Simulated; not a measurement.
# ZrCH3+ (quintet): wB97M-V, B2PLYP, RPA-PBE over vertical gaps between states and displaced geometries, def2-SVP

How well do these functionals follow the top wave-function level for ZrCH3+ (quintet) over vertical gaps between states and displaced geometries?

Method: def2-SVP, all electrons in the functionals, frozen cores in the correlation of double hybrids and RPA; program: unnamed code, Gaussian basis.

To be run: wB97M-V, B2PLYP, RPA-PBE, at charge 1, quintet; charge 1, triplet; charge 1, septet; displaced geometry v1; displaced geometry v2.

12 further runs of the same task are left out: 3 that didn't finish, 9 set aside as unsound or not needed.

## (1) The system

The geometry is a PBE0/def2-TZVP stationary point (not a proven minimum). No spin-orbit coupling is included. Elements past krypton take def2 core potentials.

5 atoms, charge 1, spin multiplicity 5.

Atoms are counted from 1 here; the program's logs count them from 0.

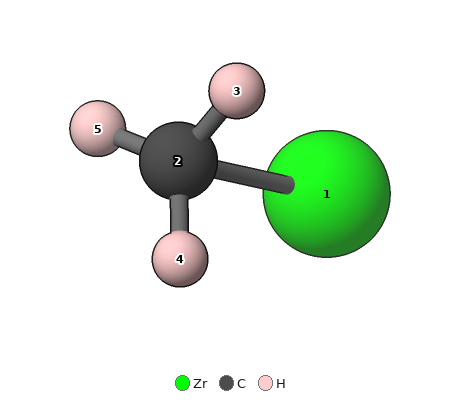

The structure; zirconium green, carbon dark grey, hydrogen pink; atoms are numbered from 1 in the order of the file.

No dispersion term is added; wB97M-V holds VV10 nonlocal correlation.

The geometry shown and the zero of energy belong to the point charge 1, quintet. The yardstick, UCCSD(T), and other wave-function levels (R restricted, U unrestricted, valence and pair active spaces) come from earlier runs.

## (2) wB97M-V, charge 1, quintet

Input file in.yaml:

```yaml
crystal:
  periodic: [false, false, false]
  atoms:
    - {symbol: Zr, position_ang: [-0.359400, -0.000644, -0.001303]}
    - {symbol: C, position_ang: [2.157000, 0.003864, 0.007818]}
    - {symbol: H, position_ang: [2.276785, -1.078924, 0.014507]}
    - {symbol: H, position_ang: [2.270499, 0.550991, 0.943015]}
    - {symbol: H, position_ang: [2.277318, 0.540158, -0.932785]}
basis:
  gaussian: {orbitals: def2-SVP}
total_charge: 1
magnetization: {spin_polarized: true, initial_magnetization: 4}
hamiltonian: {xc: {name: wB97M-V}}
output: {orbitals: {seedname: orbitals}}
```

Command:

```bash
> dft run in.yaml --threads 1 --pin off --events-out ev --progress --plain --max-ram 2393MiB
```

The log of the run, shortened:

```text
Functional definition: wB97M-V
  name "wB97M-V"
  cite "Mardirossian & Head-Gordon, J. Chem. Phys. 144, 214110 (2016) doi:10.1063/1.4952647"
  cite "Becke, J. Chem. Phys. 107, 8554 (1997) doi:10.1063/1.475007"
  cite "Vydrov & Van Voorhis, J. Chem. Phys. 133, 244103 (2010) doi:10.1063/1.3521275"
  # Of w^i u^j: cxij and so on, Table III.
[...]
  gx(w, u) = 1 - cx + cx01*u + cx10*w
  gss(w, u) = css00 + css04*u^4 + css10*w + css20*w^2 + css43*w^4*u^3
  gos(w, u) = cos00 + cos10*w + (cos20 + cos21*u)*w^2 + (cos60 + cos61*u)*w^6
[...]
      + integral(e_c_pw_mod_opposite_spin*gos(b97_w_opposite, b97_u_opposite)) + vv10(b, c)
639 factors; their error is unknown
178 factors; integrals over basis functions are off by at most 5.0e-5 eV
[...]
mean field -2350.17191882 eV, -86.3672250128 hartree, gradient 7.9e-6 eV, S^2 6.003424; 5 other end points of the search recorded, 0 dependent functions left out
reference -2350.17196999 eV, -86.3672268935 hartree; 12, 8 occupied and 48, 52 virtual orbitals, 639 factors
Total energy: -2350.17196999 eV, -86.3672268935 hartree
```

Wall time 44 s (1 thread of Arm Neoverse V2, shared host); peak memory 0.33 GiB.

From the report: ⟨S²⟩ of the determinant 6.003 (pure quintet: 6.00).

## (3) wB97M-V, charge 1, triplet

in.yaml: that of step 2 with these lines changed.

```diff
@@ -11,3 +11,3 @@
 total_charge: 1
-magnetization: {spin_polarized: true, initial_magnetization: 4}
+magnetization: {spin_polarized: true, initial_magnetization: 2}
 hamiltonian: {xc: {name: wB97M-V}}
```

Launched as before.

The log of the run, shortened:

```text
Functional definition: wB97M-V
  name "wB97M-V"
  cite "Mardirossian & Head-Gordon, J. Chem. Phys. 144, 214110 (2016) doi:10.1063/1.4952647"
  cite "Becke, J. Chem. Phys. 107, 8554 (1997) doi:10.1063/1.475007"
  cite "Vydrov & Van Voorhis, J. Chem. Phys. 133, 244103 (2010) doi:10.1063/1.3521275"
  # Of w^i u^j: cxij and so on, Table III.
[...]
  gx(w, u) = 1 - cx + cx01*u + cx10*w
  gss(w, u) = css00 + css04*u^4 + css10*w + css20*w^2 + css43*w^4*u^3
  gos(w, u) = cos00 + cos10*w + (cos20 + cos21*u)*w^2 + (cos60 + cos61*u)*w^6
[...]
      + integral(e_c_pw_mod_opposite_spin*gos(b97_w_opposite, b97_u_opposite)) + vv10(b, c)
639 factors; their error is unknown
178 factors; integrals over basis functions are off by at most 5.0e-5 eV
[...]
mean field -2351.37506739 eV, -86.4114399073 hartree, gradient 2.6e-6 eV, S^2 2.014498; 8 other end points of the search recorded, 0 dependent functions left out
reference -2351.37512210 eV, -86.4114419179 hartree; 11, 9 occupied and 49, 51 virtual orbitals, 639 factors
Total energy: -2351.37512210 eV, -86.4114419179 hartree
```

Run time: 5.5 min. Hardware: 1 thread of Arm Neoverse V2, shared host; peak memory 0.34 GiB.

From the report: ⟨S²⟩ of the determinant 2.014 (pure triplet: 2.00).

From charge 1, quintet: -1.203 eV.

## (4) wB97M-V, charge 1, septet

in.yaml: that of step 3 with these lines changed.

```diff
@@ -11,3 +11,3 @@
 total_charge: 1
-magnetization: {spin_polarized: true, initial_magnetization: 2}
+magnetization: {spin_polarized: true, initial_magnetization: 6}
 hamiltonian: {xc: {name: wB97M-V}}
```

The command is unchanged.

The log of the run, shortened:

```text
Functional definition: wB97M-V
  name "wB97M-V"
  cite "Mardirossian & Head-Gordon, J. Chem. Phys. 144, 214110 (2016) doi:10.1063/1.4952647"
  cite "Becke, J. Chem. Phys. 107, 8554 (1997) doi:10.1063/1.475007"
  cite "Vydrov & Van Voorhis, J. Chem. Phys. 133, 244103 (2010) doi:10.1063/1.3521275"
  # Of w^i u^j: cxij and so on, Table III.
[...]
  gx(w, u) = 1 - cx + cx01*u + cx10*w
  gss(w, u) = css00 + css04*u^4 + css10*w + css20*w^2 + css43*w^4*u^3
  gos(w, u) = cos00 + cos10*w + (cos20 + cos21*u)*w^2 + (cos60 + cos61*u)*w^6
[...]
      + integral(e_c_pw_mod_opposite_spin*gos(b97_w_opposite, b97_u_opposite)) + vv10(b, c)
639 factors; their error is unknown
178 factors; integrals over basis functions are off by at most 5.0e-5 eV
[...]
mean field -2339.78318292 eV, -85.9854460104 hartree, gradient 2.8e-6 eV, S^2 12.003836; 10 other end points of the search recorded, 0 dependent functions left out
reference -2339.78324188 eV, -85.9854481770 hartree; 13, 7 occupied and 47, 53 virtual orbitals, 639 factors
Total energy: -2339.78324188 eV, -85.9854481770 hartree
```

Run time: 4.3 min. Hardware: 1 thread of Arm Neoverse V2, shared host; peak memory 0.32 GiB.

From the report: ⟨S²⟩ of the determinant 12.004 (pure septet: 12.00).

From charge 1, quintet: +10.389 eV.

## (5) wB97M-V, displaced geometry v1

Input file in.yaml:

```yaml
crystal:
  periodic: [false, false, false]
  atoms:
    - {symbol: Zr, position_ang: [-0.358295, 0.000991, 0.001411]}
    - {symbol: C, position_ang: [2.157272, -0.010644, -0.000621]}
    - {symbol: H, position_ang: [2.325020, -1.034122, -0.036545]}
    - {symbol: H, position_ang: [2.215958, 0.532979, 0.921765]}
    - {symbol: H, position_ang: [2.180393, 0.538325, -1.005524]}
basis:
  gaussian: {orbitals: def2-SVP}
total_charge: 1
magnetization: {spin_polarized: true, initial_magnetization: 4}
hamiltonian: {xc: {name: wB97M-V}}
output: {forces: true, orbitals: {seedname: orbitals}}
```

The command is unchanged.

The log of the run, shortened:

```text
Functional definition: wB97M-V
  name "wB97M-V"
  cite "Mardirossian & Head-Gordon, J. Chem. Phys. 144, 214110 (2016) doi:10.1063/1.4952647"
  cite "Becke, J. Chem. Phys. 107, 8554 (1997) doi:10.1063/1.475007"
  cite "Vydrov & Van Voorhis, J. Chem. Phys. 133, 244103 (2010) doi:10.1063/1.3521275"
  # Of w^i u^j: cxij and so on, Table III.
[...]
  gx(w, u) = 1 - cx + cx01*u + cx10*w
  gss(w, u) = css00 + css04*u^4 + css10*w + css20*w^2 + css43*w^4*u^3
  gos(w, u) = cos00 + cos10*w + (cos20 + cos21*u)*w^2 + (cos60 + cos61*u)*w^6
[...]
      + integral(e_c_pw_mod_opposite_spin*gos(b97_w_opposite, b97_u_opposite)) + vv10(b, c)
631 factors; integrals over basis functions are off by at most 1.6e-3 eV
178 factors; integrals over basis functions are off by at most 5.0e-5 eV
[...]
mean field -2350.05224733 eV, -86.3628271667 hartree, gradient 2.6e-8 eV, S^2 6.003536; 6 other end points of the search recorded, 0 dependent functions left out
[...]
reference -2350.05229861 eV, -86.3628290512 hartree; 12, 8 occupied and 48, 52 virtual orbitals, 631 factors
Total energy: -2350.05229861 eV, -86.3628290512 hartree
Atom 0 at    -0.358295     0.000991     0.001411 Å, force    -0.088756     0.003144    -0.011413 eV/Å
Atom 1 at     2.157272    -0.010644    -0.000621 Å, force    -0.525588     2.411795    -2.170161 eV/Å
Atom 2 at     2.325020    -1.034122    -0.036545 Å, force     0.462819    -2.391040     0.095692 eV/Å
Atom 3 at     2.215958     0.532979     0.921765 Å, force     0.150062     0.484107     0.763325 eV/Å
Atom 4 at     2.180393     0.538325    -1.005524 Å, force     0.001463    -0.508006     1.322557 eV/Å
Dipole moment:     0.087201     0.007660    -0.009030 e Å
```

It took 99 s on 1 thread of Arm Neoverse V2, shared host; peak memory 0.31 GiB.

From the report: ⟨S²⟩ of the determinant 6.004 (pure quintet: 6.00).

From charge 1, quintet: +0.120 eV.

## (6) wB97M-V, displaced geometry v2

Input file in.yaml:

```yaml
crystal:
  periodic: [false, false, false]
  atoms:
    - {symbol: Zr, position_ang: [-0.338851, 0.000324, -0.002080]}
    - {symbol: C, position_ang: [2.012675, 0.013206, 0.018635]}
    - {symbol: H, position_ang: [2.209079, -1.102006, 0.017144]}
    - {symbol: H, position_ang: [2.285903, 0.472639, 0.963866]}
    - {symbol: H, position_ang: [2.189663, 0.442673, -1.014818]}
basis:
  gaussian: {orbitals: def2-SVP}
total_charge: 1
magnetization: {spin_polarized: true, initial_magnetization: 4}
hamiltonian: {xc: {name: wB97M-V}}
output: {forces: true, orbitals: {seedname: orbitals}}
```

Same command.

The log of the run, shortened:

```text
Functional definition: wB97M-V
  name "wB97M-V"
  cite "Mardirossian & Head-Gordon, J. Chem. Phys. 144, 214110 (2016) doi:10.1063/1.4952647"
  cite "Becke, J. Chem. Phys. 107, 8554 (1997) doi:10.1063/1.475007"
  cite "Vydrov & Van Voorhis, J. Chem. Phys. 133, 244103 (2010) doi:10.1063/1.3521275"
  # Of w^i u^j: cxij and so on, Table III.
[...]
  gx(w, u) = 1 - cx + cx01*u + cx10*w
  gss(w, u) = css00 + css04*u^4 + css10*w + css20*w^2 + css43*w^4*u^3
  gos(w, u) = cos00 + cos10*w + (cos20 + cos21*u)*w^2 + (cos60 + cos61*u)*w^6
[...]
      + integral(e_c_pw_mod_opposite_spin*gos(b97_w_opposite, b97_u_opposite)) + vv10(b, c)
634 factors; integrals over basis functions are off by at most 1.2e-3 eV
178 factors; integrals over basis functions are off by at most 4.9e-5 eV
[...]
mean field -2349.96518793 eV, -86.3596277927 hartree, gradient 1.1e-7 eV, S^2 6.003248; 6 other end points of the search recorded, 0 dependent functions left out
[...]
reference -2349.96523994 eV, -86.3596297041 hartree; 12, 8 occupied and 48, 52 virtual orbitals, 634 factors
Total energy: -2349.96523994 eV, -86.3596297041 hartree
Atom 0 at    -0.338851     0.000324    -0.002080 Å, force    -0.839111    -0.006535    -0.010947 eV/Å
Atom 1 at     2.012675     0.013206     0.018635 Å, force     1.831685    -1.667393    -1.387660 eV/Å
Atom 2 at     2.209079    -1.102006     0.017144 Å, force    -0.527462     0.765875     0.073486 eV/Å
Atom 3 at     2.285903     0.472639     0.963866 Å, force    -0.102208     0.724491     0.227530 eV/Å
Atom 4 at     2.189663     0.442673    -1.014818 Å, force    -0.362904     0.183562     1.097590 eV/Å
Dipole moment:     0.165607    -0.017768    -0.009994 e Å
```

It took 95 s on 1 thread of Arm Neoverse V2, shared host; peak memory 0.31 GiB.

From the report: ⟨S²⟩ of the determinant 6.003 (pure quintet: 6.00).

From charge 1, quintet: +0.207 eV.

## (7) B2PLYP, charge 1, quintet

Input file in.yaml:

```yaml
crystal:
  periodic: [false, false, false]
  atoms:
    - {symbol: Zr, position_ang: [-0.359400, -0.000644, -0.001303]}
    - {symbol: C, position_ang: [2.157000, 0.003864, 0.007818]}
    - {symbol: H, position_ang: [2.276785, -1.078924, 0.014507]}
    - {symbol: H, position_ang: [2.270499, 0.550991, 0.943015]}
    - {symbol: H, position_ang: [2.277318, 0.540158, -0.932785]}
basis:
  gaussian: {orbitals: def2-SVP}
total_charge: 1
magnetization: {spin_polarized: true, initial_magnetization: 4}
hamiltonian: {xc: {name: B2PLYP}}
correlation: {electrons: outside_noble_gas}
```

Same command.

The log of the run, shortened:

```text
Functional definition: B2PLYP
  name "B2PLYP"
  cite "Grimme, J. Chem. Phys. 124, 034108 (2006) doi:10.1063/1.2148954"
  cite "Becke, Phys. Rev. A 38, 3098 (1988) doi:10.1103/PhysRevA.38.3098"
  cite "Lee, Yang & Parr, Phys. Rev. B 37, 785 (1988) doi:10.1103/PhysRevB.37.785"
[...]
639 factors; integrals over basis functions are off by at most 5.4e-4 eV
[...]
mean field -2346.42802608 eV, -86.2296394923 hartree, gradient 2.5e-6 eV, S^2 6.005758; 6 other end points of the search recorded, 0 dependent functions left out
5 core orbitals not correlated: weight in the atoms' cores, before any rotation towards them, 0.999 or more for the frozen orbitals, at most 0.001 for the correlated occupied ones
reference -2346.42816649 eV, -86.2296446525 hartree; 7, 3 occupied and 48, 52 virtual orbitals, 639 factors
second order -4.77895917 eV of doubles, -0.00000000 eV of singles
Total energy: -2347.71848547 eV, -86.2770630003 hartree
```

Run time: 12 s. Hardware: 1 thread of Arm Neoverse V2, shared host.

From the report: ⟨S²⟩ of the determinant 6.006 (pure quintet: 6.00).

## (8) B2PLYP, charge 1, triplet

in.yaml: that of step 7 with these lines changed.

```diff
@@ -11,3 +11,3 @@
 total_charge: 1
-magnetization: {spin_polarized: true, initial_magnetization: 4}
+magnetization: {spin_polarized: true, initial_magnetization: 2}
 hamiltonian: {xc: {name: B2PLYP}}
```

The command is unchanged.

The log of the run, shortened:

```text
Functional definition: B2PLYP
  name "B2PLYP"
  cite "Grimme, J. Chem. Phys. 124, 034108 (2006) doi:10.1063/1.2148954"
  cite "Becke, Phys. Rev. A 38, 3098 (1988) doi:10.1103/PhysRevA.38.3098"
  cite "Lee, Yang & Parr, Phys. Rev. B 37, 785 (1988) doi:10.1103/PhysRevB.37.785"
[...]
639 factors; integrals over basis functions are off by at most 5.4e-4 eV
[...]
mean field -2347.36433516 eV, -86.2640482164 hartree, gradient 8.6e-11 eV, S^2 2.111618; 8 other end points of the search recorded, 0 dependent functions left out
5 core orbitals not correlated: weight in the atoms' cores, before any rotation towards them, 0.999 or more for the frozen orbitals, at most 0.000 for the correlated occupied ones
reference -2347.36447391 eV, -86.2640533154 hartree; 6, 4 occupied and 49, 51 virtual orbitals, 639 factors
second order -6.10138734 eV of doubles, -0.00000000 eV of singles
Total energy: -2349.01184849 eV, -86.3245932146 hartree
```

Run time: 68 s. Hardware: 1 thread of Arm Neoverse V2, shared host.

From the report: ⟨S²⟩ of the determinant 2.112 (pure triplet: 2.00).

From charge 1, quintet: -1.293 eV.

(Part 1 of 2 ends here.)
